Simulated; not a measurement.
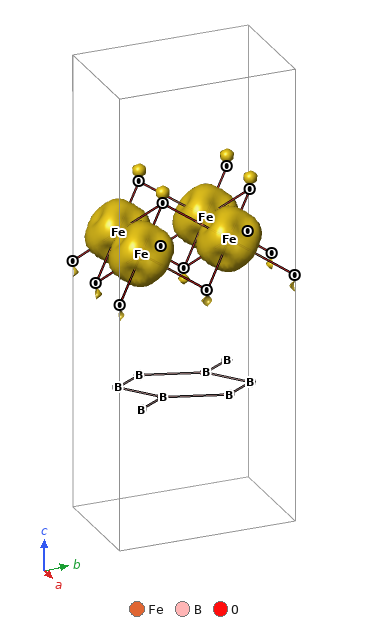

*FeB2O2. Isosurface of the magnetisation density (up minus down) at +0.2 e/Å³ (yellow), seen slightly off an axis. Sticks mark near contacts.*

A structure generated by program, which may or may not match a known phase; spin-polarised.

Level of theory: DFT PBE+D3(BJ), scalar-relativistic, plane waves, PAW.

In a PAW calculation such maps are meaningful between the atoms, not at the nuclei.

```
Fe B O
1.0
     2.85425   -0.00149    0.00000
    -1.42578    2.47263    0.00000
     0.00000    0.00000   35.02487
Fe B O
1 2 2
Direct
  0.66706 0.33294 0.32595
  0.33273 0.66727 0.21582
  0.66607 0.33393 0.21576
  0.00041 0.99959 0.29851
  0.33373 0.66627 0.35292
```

**Which atoms carry the moments, and with what signs?**

The spin density sits on Fe: +1.6 μB in one cell of 5 atoms, with smaller moments on other sites: O (up to +0.08 μB): a single local moment. The cell of the calculation (5 atoms) carries 1.9 μB of net spin moment.

Timing: the PBE+D3(BJ) cell relaxation behind this (5 atoms in its input) took 26 min on one thread of Intel Xeon at 2.5 GHz (Skylake/Cascade Lake), with a peak memory of 1.1 GiB. The host was shared, so the time is rough. The program was a development build.
